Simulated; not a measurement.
## Run report: BaTiO₃, single-point calculation

The run: single-point calculation of BaTiO₃ (P4mm, 5 atoms in the cell). Method and program: DFT PBE+U, scalar-relativistic, plane waves, PAW, Ueff = 4 eV on Ti d, spin-polarised.

The structure derives from an entry of the Crystallography Open Database. Figures and captions count atoms from 1; the log counts them from 0 in places.

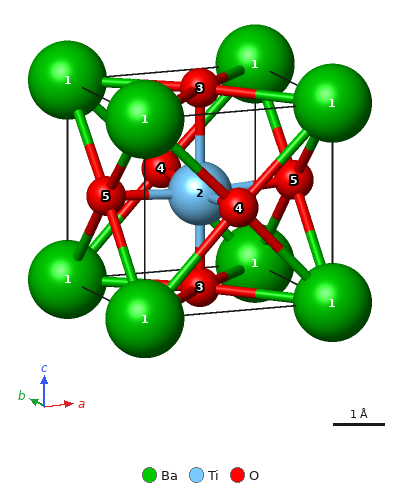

*The structure as given in the input (ball-and-stick view of the cell of the calculation, seen slightly off an axis; atoms are numbered from 1 in the order of the input).*

Input:
```yaml
crystal:
  lattice:
    - [3.9998, 0.0, 0.0]
    - [0.0, 3.9998, 0.0]
    - [0.0, 0.0, 4.018]
  atoms:
    - { symbol: Ba, position: [0.0, 0.0, 0.0] }
    - { symbol: Ti, position: [0.5, 0.5, 0.49], spin: 1.0 }
    - { symbol: O, position: [0.5, 0.5, 0.019] }
    - { symbol: O, position: [0.5, 0.0, 0.517] }
    - { symbol: O, position: [0.0, 0.5, 0.517] }
basis:
  ecutwfc: 420
kpoints:
  mp_grid: { grid: [4, 4, 4] }
hamiltonian:
  xc: pbe
  hubbard: { sites: [{ species: Ti, l: d, u_eff: 4.0 }] }
scf:
  occupations: { method: gaussian, width: 0.1 }
  lower_state_search: "off"
output:
  forces: true
  stress: true
  eigenvalues: true
  populations: true
magnetization:
  spin_polarized: true
```

Launch command:
```bash
dft run input.yaml --threads 2 --pin off --max-ram 5120MiB --backend cpu --events-out ev --progress --plain --runs-dir out
```

Log:
```
Ba: projections on atomic orbitals take those of the free atom [Kr 4d10] 5s2 5p6 6s2, of charge +0.00 (hamiltonian.pseudopotentials.projection_atoms); the dataset's partial waves leave at most 9.7e-6 of an orbital's norm unspanned inside its sphere
Ti: projections on atomic orbitals take those of the free atom [Ne] 3s2 3p6 3d2 4s2, of charge +0.00 (hamiltonian.pseudopotentials.projection_atoms); the dataset's partial waves leave at most 4.1e-7 of an orbital's norm unspanned inside its sphere
O: projections on atomic orbitals take those of the free atom [He] 2s2 2p4, of charge +0.00 (hamiltonian.pseudopotentials.projection_atoms); the dataset's partial waves leave at most 1.9e-8 of an orbital's norm unspanned inside its sphere
Engine: dft, x86_64-unknown-linux-gnu
Pseudopotentials: kind: paw
Pseudopotential: Ba, paw, valence charge 10, recommended cutoff 420 eV (normal), Ba.paw
Pseudopotential: Ti, paw, valence charge 12, recommended cutoff 420 eV (normal), Ti.paw
Pseudopotential: O, paw, valence charge 6, recommended cutoff 420 eV (normal), O.paw
Functional definition: PBE
  parameter kappa = 0.804
  parameter beta = 0.06672455060314922
  exchange = pbe_x(kappa = kappa, mu = beta*pi^2/3)
  correlation = pbe_c(beta = beta)
Crystal: 5 atoms, lattice volume = 64.282 Å³
Basis set: ecut = 420 eV, 1237 PW (Γ), exchange–correlation on 54×54×54 points (8 copies of the dense FFT grid, shifted against one another)
Bands: 26, of which v1, the nominal top of the filled ones, is band 20 counted from 1 (19 counted from 0)
Symmetry: 8 space group operations
Space group: P4mm (ITA 99), of the structure as read, at distance tolerance 4.0e-5 Å
Magnetic group: BNS 99.163 (UNI 823), of the structure as read, at distance tolerance 4.0e-5 Å
k-points: 18 of 64 (time reversal used)
Non-local potential: Ba, projectors of the file, l = 0: 3, l = 1: 2, l = 2: 2, l = 3: 2
Non-local potential: Ti, projectors of the file, l = 0: 3, l = 1: 2, l = 2: 3, l = 3: 1
Non-local potential: O, projectors of the file, l = 0: 2, l = 1: 2, l = 2: 1
PAW form: soft (Blöchl's): semilocal exchange-correlation on the pseudo side does not see the compensation charge
PAW one-centre angular grid: Ba, 194 points (default); XC on 64 Gauss nodes
PAW one-centre angular grid: Ti, 590 points (default); XC on 64 Gauss nodes
PAW one-centre angular grid: O, 110 points (default); XC on 64 Gauss nodes
Initial density: superposition of atomic densities (chi_scale 0.1, normalization cell, long waves kept (reshape's long-wave potential 0.00 eV rms))
Starting moments: Σ|m| = 1 μB on 1 of 5 sites
Initial wavefunctions: pseudopotential atomic-orbital guess
Functional: x = pbe(κ = 0.804, μ = 0.2195149727645171), c = pbe(β = 0.06672455060314922)
SCF iter   1: F=—  HF=-10156.509147 eV  |F-HF|=—  |Δ(HF+E_count)|=         —  Δρ=5.48e-2 (↑5.48e-2 ↓2.51e-2)  dr2=3.41e0  dr2_m=5.38e-1  M=0.000 μB ∫|m|=0.350 μB  β_m=0.30  ethr=3.10e-3  ⟨swp⟩=6.9  Hψ=4913  notcnv=0
preconditioner: auto → Resta (q_TF=auto, 2.521 Å⁻¹)  ε∞=5.1  [insulator: Δε(μ)=2.778 eV  Ē_g=12.453 eV  σ=0.100 eV  W_gap=1.00  n_scr=18 (ndim 8)  ℏωp=25.4 eV  f_vac=0.000  D(μ)=0.00/eV (n_scr^D=0)  ε∞_Penn≈5.1]
spin=Collinear: Resta preconditioning applied to the charge; magnetization (m = ρ↑ − ρ↓) channel mixes plain (no charge-response kernel on spin).
SCF iter   2: F=—  HF=-10156.141753 eV  |F-HF|=—  |Δ(HF+E_count)|=   3.67e-1  Δρ=3.47e-2 (↑3.47e-2 ↓2.10e-2)  dr2=1.30e0  dr2_m=2.64e-1  M=0.000 μB ∫|m|=0.344 μB  β_m=0.30  ethr=3.10e-3  ⟨swp⟩=3.2  Hψ=1710  notcnv=0  defer=65
SCF iter   3: F=—  HF=-10155.993867 eV  |F-HF|=—  |Δ(HF+E_count)|=   1.48e-1  Δρ=2.03e-2 (↑1.44e-2 ↓2.03e-2)  dr2=2.04e-1  dr2_m=1.25e-1  M=0.000 μB ∫|m|=0.356 μB  β_m=0.30  ethr=3.10e-3  ⟨swp⟩=3.4  Hψ=1908  notcnv=0  defer=67
SCF iter   4: F=—  HF=-10156.030270 eV  |F-HF|=—  |Δ(HF+E_count)|=   3.64e-2  Δρ=1.46e-2 (↑1.46e-2 ↓1.11e-2)  dr2=1.07e-1  dr2_m=7.83e-2  M=0.000 μB ∫|m|=0.273 μB  β_m=0.30  ethr=5.09e-4  ⟨swp⟩=2.3  Hψ=1929  notcnv=0  defer=66
SCF iter   5: F=—  HF=-10156.082249 eV  |F-HF|=—  |Δ(HF+E_count)|=   5.20e-2  Δρ=1.54e-2 (↑4.79e-3 ↓1.54e-2)  dr2=2.03e-1  dr2_m=3.81e-2  M=0.000 μB ∫|m|=0.269 μB  β_m=0.30  ethr=2.68e-4  ⟨swp⟩=2.9  Hψ=1848  notcnv=0  defer=64
SCF iter   6: F=—  HF=-10156.066913 eV  |F-HF|=—  |Δ(HF+E_count)|=   1.53e-2  Δρ=8.35e-3 (↑8.35e-3 ↓5.48e-3)  dr2=6.97e-3  dr2_m=2.75e-2  M=0.000 μB ∫|m|=0.202 μB  β_m=0.30  ethr=2.68e-4  ⟨swp⟩=2.6  Hψ=1900  notcnv=0  defer=63
SCF iter   7: F=—  HF=-10156.075745 eV  |F-HF|=—  |Δ(HF+E_count)|=   8.83e-3  Δρ=5.93e-3 (↑4.68e-3 ↓5.93e-3)  dr2=2.40e-3  dr2_m=1.63e-2  M=0.000 μB ∫|m|=0.174 μB  β_m=0.30  ethr=1.74e-5  ⟨swp⟩=2.1  Hψ=1958  notcnv=0  defer=62
Mixer restart at iter 7: flushing history
spin-set hold released at iteration 7 (site moments contracting): the magnetisation degrees of freedom join the quasi-Newton model from the next iteration; the mixer history was flushed
SCF iter   8: F=—  HF=-10156.081798 eV  |F-HF|=—  |Δ(HF+E_count)|=   6.05e-3  Δρ=4.37e-3 (↑4.09e-3 ↓4.37e-3)  dr2=3.98e-4  dr2_m=1.04e-2  M=0.000 μB ∫|m|=0.146 μB  β_m=0.65  ethr=6.00e-6  ⟨swp⟩=2.1  Hψ=1146  notcnv=0  defer=62
SCF iter   9: F=—  HF=-10156.093613 eV  |F-HF|=—  |Δ(HF+E_count)|=   1.18e-2  Δρ=2.63e-3 (↑4.83e-4 ↓2.63e-3)  dr2=5.70e-3  dr2_m=7.42e-4  M=0.000 μB ∫|m|=0.049 μB  β_m=0.57  ethr=9.96e-7  ⟨swp⟩=2.5  Hψ=1915  notcnv=0  defer=62
SCF iter  10: F=—  HF=-10156.093179 eV  |F-HF|=—  |Δ(HF+E_count)|=   4.34e-4  Δρ=7.83e-4 (↑7.83e-4 ↓5.74e-4)  dr2=6.19e-5  dr2_m=2.66e-4  M=0.000 μB ∫|m|=0.023 μB  β_m=0.78  ethr=9.96e-7  ⟨swp⟩=2.3  Hψ=1619  notcnv=0  defer=62
SCF iter  11: F=—  HF=-10156.093381 eV  |F-HF|=—  |Δ(HF+E_count)|=   2.02e-4  Δρ=1.49e-4 (↑1.25e-4 ↓1.49e-4)  dr2=2.68e-6  dr2_m=1.03e-5  M=0.000 μB ∫|m|=0.005 μB  β_m=0.89  ethr=1.55e-7  ⟨swp⟩=2.2  Hψ=1548  notcnv=0  defer=62
SCF iter  12: F=—  HF=-10156.093391 eV  |F-HF|=—  |Δ(HF+E_count)|=   9.89e-6  Δρ=3.78e-5 (↑3.78e-5 ↓3.20e-5)  dr2=2.38e-6  dr2_m=9.10e-8  M=0.000 μB ∫|m|=0.000 μB  β_m=0.76  ethr=6.70e-9  ⟨swp⟩=2.6  Hψ=1696  notcnv=0  defer=62
SCF iter  13: F=—  HF=-10156.093390 eV  |F-HF|=—  |Δ(HF+E_count)|=   4.68e-7  Δρ=1.42e-5 (↑1.09e-5 ↓1.42e-5)  dr2=3.08e-7  dr2_m=1.93e-8  M=0.000 μB ∫|m|=0.000 μB  β_m=0.75  ethr=5.94e-9  ⟨swp⟩=2.0  Hψ=1454  notcnv=0  defer=62
iter 14 did not close the SCF: its close was put off for a magnetic moment that had not settled (scf_convergence_deferred on its scf_iter line)
SCF iter  14: F=-10156.093390 eV  HF=-10156.093390 eV  |F-HF|=2.37e-8  |Δ(HF+E_count)|=   1.20e-8  Δρ=5.51e-6 (↑4.42e-6 ↓5.51e-6)  dr2=4.12e-8  dr2_m=4.55e-9  M=0.000 μB ∫|m|=0.000 μB  β_m=0.77  ethr=2.50e-10  ⟨swp⟩=10.8  Hψ=4837  notcnv=0
iter 15 did not close the SCF: its close was put off for a magnetic moment that had not settled (scf_convergence_deferred on its scf_iter line)
SCF iter  15: F=-10156.093390 eV  HF=-10156.093390 eV  |F-HF|=4.00e-11  |Δ(HF+E_count)|=   3.12e-9  Δρ=8.48e-7 (↑7.63e-7 ↓8.48e-7)  dr2=9.07e-10  dr2_m=1.43e-10  M=0.000 μB ∫|m|=0.000 μB  β_m=0.89  ethr=1.03e-10  ⟨swp⟩=2.0  Hψ=2735  notcnv=0
SCF iter  16: F=-10156.093390 eV  HF=-10156.093390 eV  |F-HF|=1.82e-12  |Δ(HF+E_count)|=  4.84e-10  Δρ=1.54e-7 (↑1.54e-7 ↓1.23e-7)  dr2=2.14e-11  dr2_m=5.65e-12  M=0.000 μB ∫|m|=0.000 μB  ethr=2.27e-12  ⟨swp⟩=1.2  Hψ=2718  notcnv=0
WARN: the starting moments were not kept: the SCF closed with an absolute magnetisation of 2.4e-6 μB, where they sum to 1 μB in size (1 site). That is at most 0.1 of that sum. Measured as dr2_m measures the in/out step, that magnetisation stands 1.5e-12 eV from none, at or under the dr2_threshold of 1.0e-7 eV: it is no larger than a step whose dr2_m would equal this threshold. The system may hold no moment; this SCF shows only that its start led to no more than that. To try another start: raise the starting moments (crystal.atoms[].spin, magnetization.per_species, magnetization.initial_magnetization, or on a non-collinear deck that types none of these the spinor_matrix: blocks that start its atoms; where the total moment is fixed, keep their sum and leave initial_magnetization as it is; typed ones take the place of any that the run laid by itself, positive ones on a crystal's lanthanoids without a Hubbard term where scf.initial_density.shell_occupations: [] is typed) or, if the notice of its spin-set hold's release reads "site moments contracting" or "site moments show no strong build", lengthen the hold (scf.mixing.spin_hold: { on: { confirm: 4 } }). Each may lead to a state that holds a moment. A second SCF, from the converged charge density, with the starting moments and any scf.initial_density.shell_occupations laid on it anew, would have followed, and was not run: the deck does not ask for one (magnetization.retry_lost_moments is false, the default). To let it run, set magnetization.retry_lost_moments: true and run the deck again, where that key's refused combinations let it; where memory then withholds it, that run's warning says so.
SCF 1 converged in 16 iterations: F = -10156.093390 eV  dr2 = 2.14e-11
  greatest PAW one-centre occupation: 0.999 electrons in one spin orbital (limit 2), on the Ti atom at site 1 (counted from 0), in its partial waves of l = 0
```

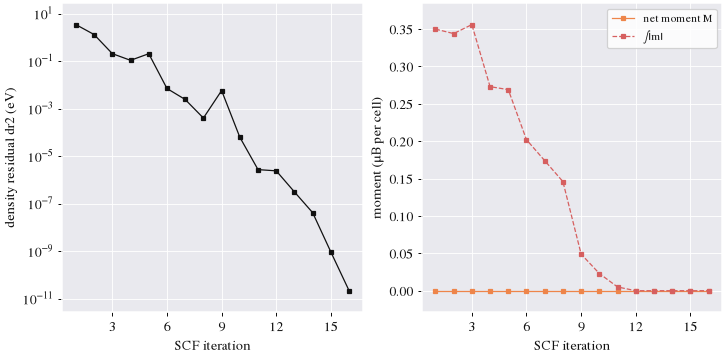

*Convergence of the self-consistent field: density residual dr2 and magnetic moment against the SCF iteration.*

The residual comes down, with one marked jump up, by a factor of about 15, at step 9. The net moment stays at 0.0 μB per cell, and ∫|m| falls to zero.

```
SCF converged after 16 iterations
Magnetization: 0.0000 μB (20.0000 up, 20.0000 down)
Absolute magnetization: 0.0000 μB (∫|ρ↑−ρ↓|, with the PAW one-centre terms)
Spin contamination: 0.0000 ħ² per cell (⟨S²⟩ above its minimum at these occupations)
Per-site moments (μB) at R_I (Å): [(1.5455553354593376e-8, 1.1495282801186049), (2.2700018976405633e-7, 0.7806471749999999), (-5.543257405055097e-7, 0.7806471749999999), (3.445458374306127e-8, 0.8261716191048251), (3.4454583821992796e-8, 0.8261716191048251)]
Free energy (F): -10156.093390 eV
Harris-Foulkes:  -10156.093390 eV  (|F-HF|=1.82e-12)
Internal energy: -10156.093390 eV  (E = F + TS)
E sigma→0 (E₀):  -10156.093390 eV
Fermi energy:    11.627330 eV
--- Per-component energies (eV) ---
  E_band       = -143.787221
  E_kinetic    = 970.206363
  E_local      = -2095.292590  (includes V_loc(G=0)·N_el)
  E_nonlocal   = 202.070510
  E_hartree    = 815.645439
  E_xc         = -491.906103
  E_vxc        = -546.698984  (∫ρ·V_xc dr)
  E_hubbard    = 3.362933  (on-site DFT+U / exact-exchange correction)
  E_vhub       = 2.344121  (the Hubbard potential's part of the band-sum identity)
  E_paw        = -6743.809461  (= ΣΔE_a)
  E_vpaw       = -307.715076  (= ΣTr[D̂ρ^β])
  E_aug_tail   = 0.007456  (compensation charges beyond the density's cutoff)
  E_ewald      = -2816.377938
  E_smearing   = -0.000000  (= −TS)
  E_closure    = -0.000000  (closes the sum)
  Σ components = -10156.093390   (vs F -10156.093390, Δ=0.00e0)
--- Forces (eV/Å), atoms counted from 1 ---
  atom   1  Ba     0.00000000     0.00000000     0.02558071
  atom   2  Ti     0.00000000     0.00000000     0.03074558
  atom   3  O      0.00000000     0.00000000     0.13693312
  atom   4  O     -0.00000000    -0.00000000    -0.09663730
  atom   5  O     -0.00000000    -0.00000000    -0.09663730
  max |Σ_I F_I| component: 1.52e-5 eV/Å
--- Stress (GPa, compression-positive) ---
        3.404584       0.000000       0.000000
        0.000000       3.404584       0.000000
        0.000000       0.000000       4.363264
  P = ⅓ Tr σ = 3.7241 GPa (37.241 kbar)
--- Band table (eV; the first three rows and the last of 36) ---
  k-point 0 ↑: bands = ["-47.1713", "-23.3658", "-23.3400", "-23.3400", "-14.2568", "-6.4556", "-5.6998", "-5.6394", "0.5439", "0.5439", "0.5457", "8.0412", "8.0575", "8.0575", "9.2359", "9.2359", "9.3084", "10.1684", "10.2067", "10.2067", "12.7727", "12.9173", "12.9173", "14.2498", "14.3385", "15.5424"]
  k-point 1 ↑: bands = ["-47.1707", "-23.3868", "-23.3392", "-23.3392", "-14.1989", "-6.4973", "-5.6745", "-5.6257", "0.6334", "0.6334", "0.7625", "7.1713", "7.8846", "7.8846", "8.8594", "8.8594", "8.9016", "9.2051", "9.9635", "9.9635", "12.8277", "13.6370", "13.6370", "14.2623", "15.4686", "16.4940"]
  k-point 2 ↑: bands = ["-47.1698", "-23.4080", "-23.3383", "-23.3383", "-14.1393", "-6.6215", "-5.6118", "-5.5476", "0.7279", "0.7279", "0.9755", "6.3807", "7.6212", "7.6212", "8.5408", "8.5585", "8.6736", "8.6736", "9.7440", "9.7440", "12.8849", "14.2720", "14.2761", "14.2761", "16.2650", "17.5469"]
  k-point 17 ↓: bands = ["-47.1690", "-23.4029", "-23.3791", "-23.3791", "-13.9910", "-5.6130", "-5.5270", "-5.5270", "-0.1302", "-0.1302", "-0.1055", "5.8163", "6.6446", "6.6788", "8.2206", "8.2206", "8.2571", "10.3967", "10.3967", "10.4819", "14.7854", "14.7854", "14.8079", "17.0028", "17.1797", "17.1797"]
Occupation matrices written to [file]
--- Löwdin populations: 5 sites ---
  site symbol       q [e]    m [muB]
     0     Ba      8.2298     0.0000
     1     Ti     10.6236     0.0000
     2      O      6.9093    -0.0000
     3      O      6.9301    -0.0000
     4      O      6.9301    -0.0000
  spilling = 0.009425 (of n_electrons = 40.000000)
```

File populations.tsv:
```
# site	symbol	l	j	q_up	q_dn
# orbitals = lowdin
# n_electrons = 40.000000
# spilling = 0.009425
# projection_atom_Ba: [Kr 4d10] 5s2 5p6 6s2
# projection_atom_Ti: [Ne] 3s2 3p6 3d2 4s2
# projection_atom_O: [He] 2s2 2p4
0	Ba	0_5S	-	0.963409	0.963409
0	Ba	0_6S	-	0.176643	0.176642
0	Ba	1_5P	-	2.974857	2.974857
1	Ti	0_3S	-	0.955710	0.955710
1	Ti	0_4S	-	0.254944	0.254944
1	Ti	1_3P	-	2.993377	2.993377
1	Ti	2_3D	-	1.107761	1.107761
2	O	0_2S	-	0.900245	0.900245
2	O	1_2P	-	2.554423	2.554424
3	O	0_2S	-	0.900174	0.900174
3	O	1_2P	-	2.564890	2.564890
4	O	0_2S	-	0.900174	0.900174
4	O	1_2P	-	2.564890	2.564890
```

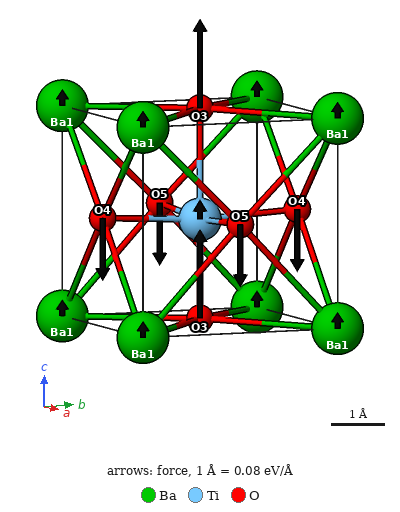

*Forces on the atoms as black arrows (ball-and-stick view of the cell of the calculation, seen slightly off an axis; atoms are numbered from 1 in the order of the input).*

The largest act on O3 (0.14 eV/Å); O4, O5 (0.10 eV/Å). The geometry is not a stationary point of this energy.

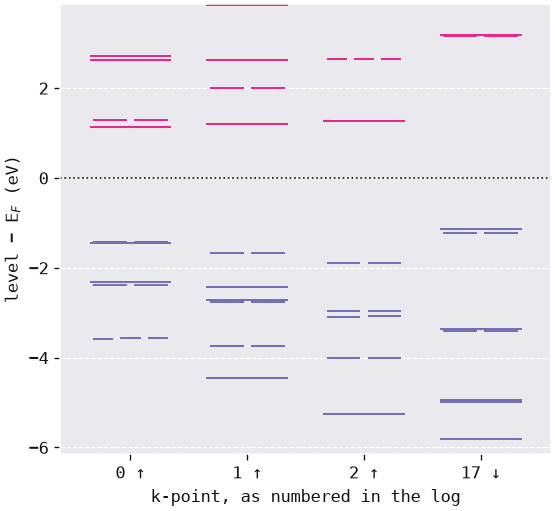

*Kohn–Sham levels near the Fermi level (dotted) at the few k-points that the log prints; levels within 0.02 eV of each other stand side by side.*

Among these points the highest filled and lowest empty levels are 2.29 eV apart, which is the gap on the mesh.

Summary:

| quantity | value |
| --- | --- |
| outcome | converged |
| space group (tolerance 0.01 Å) | P4mm (99) |
| electrons treated | 40 |
| free energy | −10156.0934 eV |
| Fermi energy | 11.627 eV |
| gap on the k-point mesh | 2.29 eV |
| net moment of the cell | 0.00 μB |
| integrated absolute moment | 0.00 μB |
| pressure | 3.72 GPa |
| largest force (length of the vector) | 0.137 eV/Å |
| hardware | 2 threads of Intel Xeon @ 2.90GHz (Ice Lake), 192 GiB of memory available, shared host |
| wall time | 6.7 s (CPU time 12 s) |
| peak memory | 0.48 GiB |

Remarks:

The electronic state found may not be the lowest one. Warnings of the run: some starting moments were not kept.
